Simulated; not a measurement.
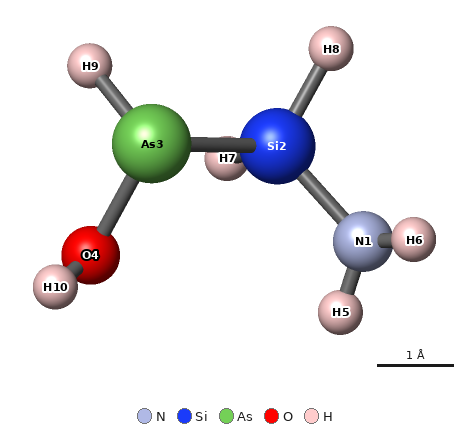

Fig. 1: The structure as given in the input (ball-and-stick view, seen at a tilt; atoms are numbered from 1 in the order of the input). Bond lengths as drawn: As–H 1.53 Å, As–O 1.82 Å, As–Si 2.38 Å, H–N 1.01 Å, H–O 0.96 Å, H–Si 1.48 to 1.49 Å and N–Si 1.72 Å.

Run report: SiAsNH6O, molecular dynamics

The run: molecular dynamics of SiAsNH6O, SMILES N[SiH2][AsH]O. Method and program: RKS revPBE-d4/6-31G*.

The geometry comes from this level: PBE0-D4/def2-TZVP. Figures and captions count atoms from 1; the log counts them from 0 in places.

### Input
```yaml
crystal:
  periodic: [false, false, false]
  atoms:
    - {symbol: N, position_ang: [-1.752380, 0.108848, -0.675955]}
    - {symbol: Si, position_ang: [-0.522415, -0.814846, 0.089850]}
    - {symbol: As, position_ang: [1.131606, 0.487337, 1.202423]}
    - {symbol: O, position_ang: [1.849979, 1.063268, -0.367814]}
    - {symbol: H, position_ang: [-1.509218, 0.643380, -1.495486]}
    - {symbol: H, position_ang: [-2.428788, 0.603232, -0.116111]}
    - {symbol: H, position_ang: [0.151072, -1.627412, -0.954175]}
    - {symbol: H, position_ang: [-1.152549, -1.679767, 1.124548]}
    - {symbol: H, position_ang: [2.032924, -0.739167, 1.396165]}
    - {symbol: H, position_ang: [2.282770, 1.903927, -0.200445]}
basis:
  gaussian: {orbitals: "6-31G*"}
hamiltonian: {xc: {name: revPBE}, dispersion: d4}
md: {timestep: 1 fs, n_steps: 30, ensemble: nve, temperature: 1500, initial_velocities: maxwell_boltzmann, seed: 258}
```

Command:
```bash
dft run in.yaml --threads 4 --pin off --events-out ev --progress --plain --max-ram 10444MiB
```

### What the program printed
```
Functional definition: revPBE
  name "revPBE"
  cite "Zhang & Yang, Phys. Rev. Lett. 80, 890 (1998) doi:10.1103/PhysRevLett.80.890"
  cite "Perdew, Burke & Ernzerhof, Phys. Rev. Lett. 77, 3865 (1996) doi:10.1103/PhysRevLett.77.3865"
  parameter kappa = 1.245
  parameter beta = 0.06672455060314922
  exchange = pbe_x(kappa = kappa, mu = beta*pi^2/3)
  correlation = pbe_c(beta = beta)
1164 factors; their error is unknown
mean field evaluation 1: about -72326.9115 eV, gradient 7.8e1 eV
mean field evaluation 2: about -72240.1092 eV, gradient 2.0e2 eV
mean field evaluation 4: about -72337.1578 eV, gradient 2.4e1 eV
mean field evaluation 8: about -72338.2834 eV, gradient 1.2e-1 eV
mean field evaluation 16: about -72338.1804 eV, gradient 1.3e-3 eV
mean field -72338.18036630 eV, -2658.3790958819 hartree, gradient 1.5e-5 eV, S^2 0.000000; 0 other end points of the search recorded, 0 dependent functions left out
the calculation of the forces begins
reference -72338.18041104 eV, -2658.3790975261 hartree; 34, 34 occupied and 62, 62 virtual orbitals, 1164 factors
md step     0: t =     0.00 fs  T =  1500.0 K  F+E_penalty+E_count = -72338.79381573 eV  E_kin = 1.551120 eV  conserved = -72337.24269574 eV  (29 SCF iters)
these checks for a lower state are left out or cut short: starts, cluster_reference, orbital_swaps, neighbouring_geometries, increment
1164 factors; their error is unknown
mean field -72338.12844738 eV, -2658.3771878968 hartree, gradient 7.8e-6 eV, S^2 0.000000; 0 other end points of the search recorded, 0 dependent functions left out
the calculation of the forces begins
reference -72338.12849191 eV, -2658.3771895332 hartree; 34, 34 occupied and 62, 62 virtual orbitals, 1164 factors
md step     1: t =     1.00 fs  T =  1447.2 K  F+E_penalty+E_count = -72338.74025662 eV  E_kin = 1.496566 eV  conserved = -72337.24369083 eV  (30 SCF iters, 5 dispersion substeps)
[... from here on the SCF iterations and repeated set-up lines of each step are left out, up to the last step ...]
md step     2: t =     2.00 fs  T =  1285.4 K  F+E_penalty+E_count = -72338.56682372 eV  E_kin = 1.329203 eV  conserved = -72337.23762049 eV  (30 SCF iters, 5 dispersion substeps)
md step     3: t =     3.00 fs  T =  1096.3 K  F+E_penalty+E_count = -72338.36541639 eV  E_kin = 1.133694 eV  conserved = -72337.23172251 eV  (30 SCF iters, 5 dispersion substeps)
md step     4: t =     4.00 fs  T =   964.1 K  F+E_penalty+E_count = -72338.22791845 eV  E_kin = 0.996997 eV  conserved = -72337.23092138 eV  (29 SCF iters, 5 dispersion substeps)
md step     5: t =     5.00 fs  T =   902.5 K  F+E_penalty+E_count = -72338.16784895 eV  E_kin = 0.933217 eV  conserved = -72337.23463160 eV  (29 SCF iters, 5 dispersion substeps)
md step     6: t =     6.00 fs  T =   864.3 K  F+E_penalty+E_count = -72338.13070095 eV  E_kin = 0.893710 eV  conserved = -72337.23699121 eV  (29 SCF iters, 5 dispersion substeps)
md step     7: t =     7.00 fs  T =   822.9 K  F+E_penalty+E_count = -72338.08390361 eV  E_kin = 0.850944 eV  conserved = -72337.23295973 eV  (30 SCF iters, 5 dispersion substeps)
md step     8: t =     8.00 fs  T =   821.1 K  F+E_penalty+E_count = -72338.07939351 eV  E_kin = 0.849076 eV  conserved = -72337.23031726 eV  (30 SCF iters, 5 dispersion substeps)
md step     9: t =     9.00 fs  T =   878.8 K  F+E_penalty+E_count = -72338.14532461 eV  E_kin = 0.908721 eV  conserved = -72337.23660340 eV  (30 SCF iters, 5 dispersion substeps)
md step    10: t =    10.00 fs  T =   922.3 K  F+E_penalty+E_count = -72338.19534828 eV  E_kin = 0.953743 eV  conserved = -72337.24160555 eV  (31 SCF iters, 5 dispersion substeps)
md step    11: t =    11.00 fs  T =   895.5 K  F+E_penalty+E_count = -72338.16394699 eV  E_kin = 0.926035 eV  conserved = -72337.23791244 eV  (30 SCF iters, 5 dispersion substeps)
md step    12: t =    12.00 fs  T =   847.8 K  F+E_penalty+E_count = -72338.10843369 eV  E_kin = 0.876714 eV  conserved = -72337.23171946 eV  (31 SCF iters, 5 dispersion substeps)
md step    13: t =    13.00 fs  T =   864.2 K  F+E_penalty+E_count = -72338.12403564 eV  E_kin = 0.893661 eV  conserved = -72337.23037511 eV  (30 SCF iters, 5 dispersion substeps)
md step    14: t =    14.00 fs  T =   964.7 K  F+E_penalty+E_count = -72338.23256699 eV  E_kin = 0.997588 eV  conserved = -72337.23497941 eV  (30 SCF iters, 5 dispersion substeps)
md step    15: t =    15.00 fs  T =  1088.3 K  F+E_penalty+E_count = -72338.36546418 eV  E_kin = 1.125427 eV  conserved = -72337.24003703 eV  (30 SCF iters, 5 dispersion substeps)
md step    16: t =    16.00 fs  T =  1168.1 K  F+E_penalty+E_count = -72338.44716759 eV  E_kin = 1.207895 eV  conserved = -72337.23927229 eV  (30 SCF iters, 5 dispersion substeps)
md step    17: t =    17.00 fs  T =  1204.7 K  F+E_penalty+E_count = -72338.48185293 eV  E_kin = 1.245796 eV  conserved = -72337.23605688 eV  (30 SCF iters, 5 dispersion substeps)
md step    18: t =    18.00 fs  T =  1227.7 K  F+E_penalty+E_count = -72338.50683353 eV  E_kin = 1.269521 eV  conserved = -72337.23731260 eV  (29 SCF iters, 5 dispersion substeps)
md step    19: t =    19.00 fs  T =  1220.4 K  F+E_penalty+E_count = -72338.50213652 eV  E_kin = 1.261975 eV  conserved = -72337.24016168 eV  (29 SCF iters, 5 dispersion substeps)
md step    20: t =    20.00 fs  T =  1149.7 K  F+E_penalty+E_count = -72338.42806963 eV  E_kin = 1.188875 eV  conserved = -72337.23919422 eV  (30 SCF iters, 5 dispersion substeps)
md step    21: t =    21.00 fs  T =  1030.5 K  F+E_penalty+E_count = -72338.30073559 eV  E_kin = 1.065660 eV  conserved = -72337.23507578 eV  (30 SCF iters, 5 dispersion substeps)
md step    22: t =    22.00 fs  T =   918.5 K  F+E_penalty+E_count = -72338.18217513 eV  E_kin = 0.949799 eV  conserved = -72337.23237599 eV  (30 SCF iters, 5 dispersion substeps)
md step    23: t =    23.00 fs  T =   851.4 K  F+E_penalty+E_count = -72338.11382050 eV  E_kin = 0.880417 eV  conserved = -72337.23340310 eV  (31 SCF iters, 5 dispersion substeps)
md step    24: t =    24.00 fs  T =   817.8 K  F+E_penalty+E_count = -72338.08175854 eV  E_kin = 0.845677 eV  conserved = -72337.23608118 eV  (31 SCF iters, 5 dispersion substeps)
md step    25: t =    25.00 fs  T =   784.0 K  F+E_penalty+E_count = -72338.04753481 eV  E_kin = 0.810717 eV  conserved = -72337.23681772 eV  (30 SCF iters, 5 dispersion substeps)
md step    26: t =    26.00 fs  T =   738.2 K  F+E_penalty+E_count = -72337.99917051 eV  E_kin = 0.763331 eV  conserved = -72337.23583981 eV  (32 SCF iters, 5 dispersion substeps)
md step    27: t =    27.00 fs  T =   693.2 K  F+E_penalty+E_count = -72337.95123484 eV  E_kin = 0.716797 eV  conserved = -72337.23443811 eV  (32 SCF iters, 5 dispersion substeps)
md step    28: t =    28.00 fs  T =   669.8 K  F+E_penalty+E_count = -72337.92570496 eV  E_kin = 0.692622 eV  conserved = -72337.23308320 eV  (31 SCF iters, 5 dispersion substeps)
md step    29: t =    29.00 fs  T =   680.0 K  F+E_penalty+E_count = -72337.93792304 eV  E_kin = 0.703149 eV  conserved = -72337.23477428 eV  (31 SCF iters, 5 dispersion substeps)
these checks for a lower state are left out or cut short: starts, cluster_reference, orbital_swaps, neighbouring_geometries, increment
1164 factors; their error is unknown
mean field -72337.39681621 eV, -2658.3503009473 hartree, gradient 9.8e-6 eV, S^2 0.000000; 0 other end points of the search recorded, 0 dependent functions left out
the calculation of the forces begins
reference -72337.39686109 eV, -2658.3503025963 hartree; 34, 34 occupied and 62, 62 virtual orbitals, 1164 factors
1164 factors; their error is unknown
mean field evaluation 256: about -72337.3968 eV, gradient 1.2e-3 eV
mean field -72337.39681621 eV, -2658.3503009473 hartree, gradient 1.8e-5 eV, S^2 0.000000; 1 other end points of the search recorded, 0 dependent functions left out
the calculation of the forces begins
reference -72337.39686109 eV, -2658.3503025963 hartree; 34, 34 occupied and 62, 62 virtual orbitals, 1164 factors
md step    30: t =    30.00 fs  T =   702.1 K  F+E_penalty+E_count = -72337.96354204 eV  E_kin = 0.726059 eV  conserved = -72337.23748271 eV  (53 SCF iters, 5 dispersion substeps)
```

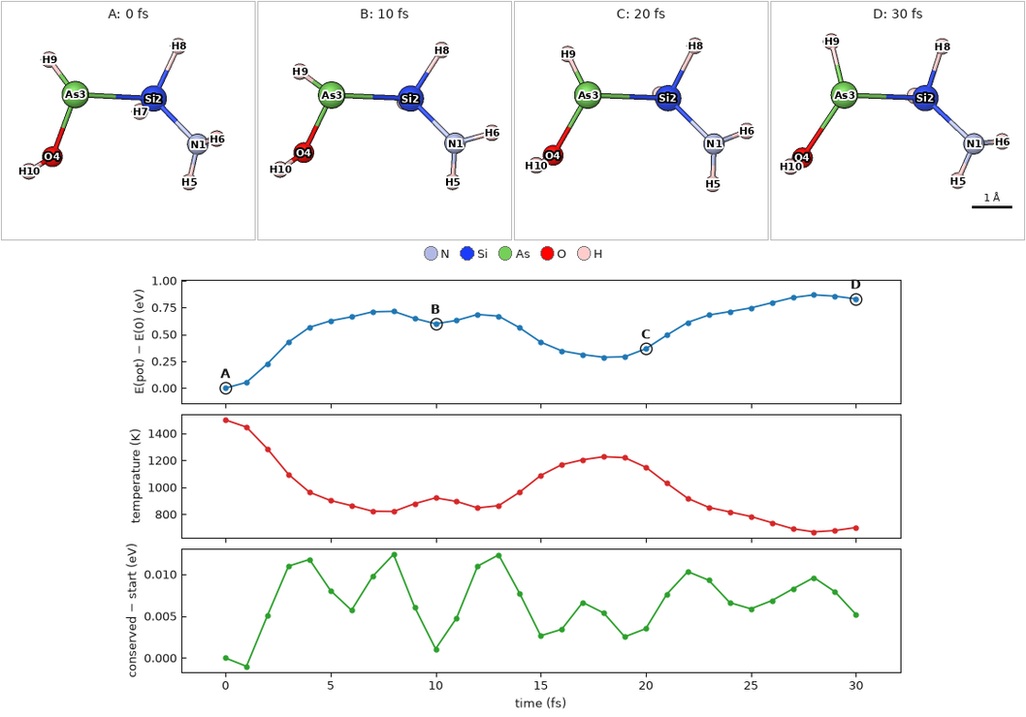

Fig. 2: Frames of the molecular dynamics (ball-and-stick, seen at a tilt) above the curves, on which the letters mark them. The trajectory kept here has 31 frames over 30 fs. The temperature starts at 1500 K, ranges from 670 to 1500 K and averages 934 K over the second half. The potential energy ends 0.830 eV above its first value. The conserved quantity stays within 0.013 eV. After an unweighted best fit of the last frame on the first, the root-mean-square displacement is 0.52 Å, and H6 has moved furthest (1.15 Å).

```
Total energy: -72337.96358691 eV, -2658.3711293862 hartree
Atom 0 at    -2.006484     0.132928    -0.575933 Å, force     1.745569    -0.716729    -0.670309 eV/Å
Atom 1 at    -0.614265    -0.885563     0.071425 Å, force     0.042727     2.263182     0.871496 eV/Å
Atom 2 at     1.134795     0.489230     1.176231 Å, force    -0.623928     0.799995    -0.961135 eV/Å
Atom 3 at     2.259530     1.231177    -0.324778 Å, force    -0.663479     0.079361     1.887076 eV/Å
Atom 4 at    -1.585809     0.647127    -1.389875 Å, force    -0.426803    -0.011483     0.510600 eV/Å
Atom 5 at    -2.557276    -0.600408    -1.047008 Å, force    -0.580629     0.116786    -0.043193 eV/Å
Atom 6 at    -0.048020    -1.956636    -0.706568 Å, force     0.369098    -0.859346    -0.977635 eV/Å
Atom 7 at    -1.079894    -1.465719     1.321595 Å, force    -0.433010    -0.502963     0.722660 eV/Å
Atom 8 at     1.647745    -0.842893     1.864614 Å, force     0.560287     0.118101    -0.701065 eV/Å
Atom 9 at     2.352162     2.152678     0.098926 Å, force     0.010168    -1.286905    -0.638496 eV/Å
Dipole moment:    -0.158295    -0.117091    -0.168793 e Å
```

### Trajectory as extended XYZ (Å, eV, eV/Å), 10 of the 31 frames kept, from step=0 to step=30
```
10
Properties=species:S:1:pos:R:3:forces:R:3 step=0 time_fs=0.0 energy=-72338.79382 temperature=1500.0
N    -1.7524    0.1088   -0.6760   -0.3842  -0.2244  -0.2558
Si   -0.5224   -0.8148    0.0898    0.4562  -0.1262   0.2585
As    1.1316    0.4873    1.2024   -0.3511   0.1798   0.9342
O     1.8500    1.0633   -0.3678   -0.0431  -0.4932  -1.1805
H    -1.5092    0.6434   -1.4955    0.1404   0.3002  -0.4319
H    -2.4288    0.6032   -0.1161   -0.3632   0.2845   0.3099
H     0.1511   -1.6274   -0.9542    0.0919  -0.1585  -0.2087
H    -1.1525   -1.6798    1.1245   -0.1430  -0.1771   0.1704
H     2.0329   -0.7392    1.3962    0.2434  -0.3594   0.1293
H     2.2828    1.9039   -0.2004    0.3527   0.7743   0.2745
10
Properties=species:S:1:pos:R:3:forces:R:3 step=3 time_fs=3.0 energy=-72338.36542 temperature=1096.3
N    -1.7648    0.1142   -0.6592   -0.7757   0.6383  -0.5042
Si   -0.5292   -0.8172    0.0828    0.1176  -1.4959   0.2862
As    1.1334    0.4932    1.1943   -0.4729  -0.3188   1.5728
O     1.8749    1.0547   -0.3176    1.3340   2.1182  -2.1782
H    -1.4754    0.5947   -1.5538   -1.1205  -0.1482   1.3628
H    -2.6176    0.4038   -0.0919    1.4455  -0.0156  -1.4592
H     0.1102   -1.7807   -0.9825   -0.3210   0.6716   0.6182
H    -1.2675   -1.6757    1.1525    0.4769   0.3792  -0.4044
H     2.1073   -0.6800    1.2091    0.1404  -0.6649   0.5743
H     2.3542    1.9370   -0.2087   -0.8243  -1.1639   0.1318
10
Properties=species:S:1:pos:R:3:forces:R:3 step=7 time_fs=7.0 energy=-72338.08390 temperature=822.9
N    -1.7875    0.1249   -0.6394    0.6903  -0.7550   1.1113
Si   -0.5380   -0.8273    0.0747   -0.4476  -1.4954   0.3332
As    1.1351    0.5001    1.1864    0.0876  -1.7054   1.8493
O     1.9175    1.0580   -0.2701    0.2116   0.1690  -3.3434
H    -1.5630    0.5341   -1.5077   -0.5286   0.9796  -1.3254
H    -2.7083    0.1484   -0.2285   -0.3272   0.3035  -0.4010
H     0.0180   -1.8972   -0.9420   -0.1295   0.7800   0.5929
H    -1.3565   -1.6229    1.1399    0.6675   0.3357  -0.2987
H     2.2092   -0.6779    1.0422   -0.7521  -0.1466   1.0475
H     2.3699    1.8841   -0.1954    0.5282   1.5346   0.4343
10
Properties=species:S:1:pos:R:3:forces:R:3 step=10 time_fs=10.0 energy=-72338.19535 temperature=922.3
N    -1.8014    0.1300   -0.6196    0.2303   0.7308  -0.7975
Si   -0.5459   -0.8402    0.0699   -0.4846  -0.1154   0.3294
As    1.1363    0.5031    1.1829    0.1167  -2.0494   1.6419
O     1.9530    1.0652   -0.2546    1.1502   1.8595  -3.0912
H    -1.6945    0.5593   -1.5429   -0.0593  -0.0214   0.2159
H    -2.7737   -0.0218   -0.3923   -0.2612  -0.1430   0.1127
H    -0.0646   -1.9106   -0.8544    0.4053  -0.0298  -0.1779
H    -1.3601   -1.5508    1.1019    0.2059  -0.1830   0.4375
H     2.2207   -0.6974    1.0167   -0.9624   0.0230   1.1077
H     2.3991    1.9318   -0.1479   -0.3409  -0.0715   0.2216
10
Properties=species:S:1:pos:R:3:forces:R:3 step=13 time_fs=13.0 energy=-72338.12404 temperature=864.2
N    -1.8154    0.1387   -0.6041   -2.9670   0.8080  -2.0355
Si   -0.5553   -0.8533    0.0660   -0.3549   1.1963   0.3148
As    1.1377    0.5039    1.1813   -0.2039  -1.6256   1.0768
O     1.9941    1.0816   -0.2556    1.3874   2.4492  -2.0545
H    -1.8267    0.5884   -1.5677    0.7773  -0.5474   1.3537
H    -2.8457   -0.1956   -0.5449    2.1295   0.2913   0.4236
H    -0.1129   -1.9276   -0.7821    0.7983  -0.8696  -0.8442
H    -1.3461   -1.4936    1.1010   -0.2336  -0.5571   1.0151
H     2.1527   -0.7167    1.0846   -0.6280  -0.0947   0.8474
H     2.4063    1.9840   -0.0819   -0.7052  -1.0504  -0.0972
10
Properties=species:S:1:pos:R:3:forces:R:3 step=17 time_fs=17.0 energy=-72338.48185 temperature=1204.7
N    -1.8584    0.1554   -0.5987   -0.5357  -0.8612   0.8859
Si   -0.5697   -0.8660    0.0624   -0.3231   0.3622   0.3028
As    1.1391    0.5022    1.1809   -0.7946  -0.4801   0.0299
O     2.0583    1.1192   -0.2738   -0.1527  -0.8209  -0.9430
H    -1.8972    0.5901   -1.4848    1.0699   1.1047  -1.5280
H    -2.7115   -0.3983   -0.6838   -0.3749  -0.3840   0.6967
H    -0.0842   -2.0405   -0.7780    0.1471   0.2753   0.0193
H    -1.3455   -1.4804    1.2137    0.3106  -0.0611  -0.0488
H     1.9912   -0.7623    1.2815    0.2099  -0.4645   0.3306
H     2.3527    1.9803    0.0048    0.4435   1.3297   0.2548
10
Properties=species:S:1:pos:R:3:forces:R:3 step=20 time_fs=20.0 energy=-72338.42807 temperature=1149.7
N    -1.8978    0.1638   -0.5930    0.3089  -0.5840  -0.4618
Si   -0.5815   -0.8738    0.0608    0.1157   0.0175   0.5954
As    1.1391    0.5001    1.1808   -0.6929  -0.3886  -0.4167
O     2.1071    1.1463   -0.2933    0.1553   0.9197   0.7997
H    -1.8470    0.6623   -1.5077    0.4381  -0.3954   0.6257
H    -2.6034   -0.5710   -0.7245   -0.6808   0.2975  -0.0916
H    -0.0399   -2.1132   -0.7850   -0.3168   0.9470   0.4362
H    -1.3218   -1.4833    1.3068    0.5149   0.1985  -0.7532
H     1.8802   -0.8352    1.4668    0.2769  -0.0119  -0.0525
H     2.3367    2.0557    0.0801   -0.1192  -1.0003  -0.6813
10
Properties=species:S:1:pos:R:3:forces:R:3 step=23 time_fs=23.0 energy=-72338.11382 temperature=851.4
N    -1.9355    0.1675   -0.5892    0.2473  -1.8726  -0.7330
Si   -0.5930   -0.8813    0.0610    0.4950   0.4975   0.8083
As    1.1384    0.4975    1.1802   -0.4091  -0.6611  -0.5502
O     2.1562    1.1769   -0.3091   -0.3549  -0.0585   1.1968
H    -1.7595    0.7085   -1.4944   -0.2541  -1.1665   1.1034
H    -2.5492   -0.7108   -0.7690    0.1030   2.0329  -0.4071
H    -0.0205   -2.1088   -0.7578   -0.4088   0.8689   0.3025
H    -1.2564   -1.4712    1.3398    0.2963   0.1202  -0.6988
H     1.7919   -0.9076    1.6470    0.1353   0.6891  -0.5020
H     2.3173    2.0681    0.1053    0.1499  -0.4500  -0.5199
10
Properties=species:S:1:pos:R:3:forces:R:3 step=27 time_fs=27.0 energy=-72337.95124 temperature=693.2
N    -1.9819    0.1545   -0.5871    1.5712  -1.5702   1.9416
Si   -0.6060   -0.8879    0.0652    0.4189   2.2926   0.8756
As    1.1366    0.4930    1.1785   -0.3918  -0.2454  -0.6813
O     2.2181    1.2136   -0.3216   -0.8291  -1.7906   0.9226
H    -1.6636    0.6559   -1.3861    0.2303   0.6744  -1.3779
H    -2.4918   -0.6662   -0.8857   -1.3910  -0.1193  -0.8450
H    -0.0407   -2.0063   -0.6958    0.1513  -0.4416  -0.7001
H    -1.1395   -1.4476    1.3095   -0.3678  -0.4330   0.5154
H     1.6949   -0.9134    1.8167    0.2606   0.7744  -0.8314
H     2.3181    2.0773    0.0964    0.3475   0.8587   0.1807
10
Properties=species:S:1:pos:R:3:forces:R:3 step=30 time_fs=30.0 energy=-72337.96354 temperature=702.1
N    -2.0065    0.1329   -0.5759    1.7456  -0.7167  -0.6703
Si   -0.6143   -0.8856    0.0714    0.0427   2.2632   0.8715
As    1.1348    0.4892    1.1762   -0.6239   0.8000  -0.9611
O     2.2595    1.2312   -0.3248   -0.6635   0.0794   1.8871
H    -1.5858    0.6471   -1.3899   -0.4268  -0.0115   0.5106
H    -2.5573   -0.6004   -1.0470   -0.5806   0.1168  -0.0432
H    -0.0480   -1.9566   -0.7066    0.3691  -0.8593  -0.9776
H    -1.0799   -1.4657    1.3216   -0.4330  -0.5030   0.7227
H     1.6477   -0.8429    1.8646    0.5603   0.1181  -0.7011
H     2.3522    2.1527    0.0989    0.0102  -1.2869  -0.6385
```

### Results in brief

| quantity | value |
| --- | --- |
| outcome | finished |
| mean temperature over the second half | 934 K |
| trajectory | 30 steps, 30 fs |
| ensemble | nve |
| temperature in the input | 1500 K |
| time step | 1 fs |
| potential energy (last step) | −72337.9636 eV |
| mean-field energy (last step) | −72337.3969 eV |
| dispersion energy (last step) | −0.5667 eV |
| SCF solution under orbital rotations (last step) | stable |
| largest force (length of the vector) (last step) | 2.426 eV/Å |
| dipole moment (last step) | 1.25 D |
| hardware | 4 threads of Arm Neoverse V2, 23 GiB of memory available, shared host |
| wall time | 27 s (CPU time 1.7 min) |
| peak memory | 0.19 GiB |

So short a trajectory is not equilibrated.
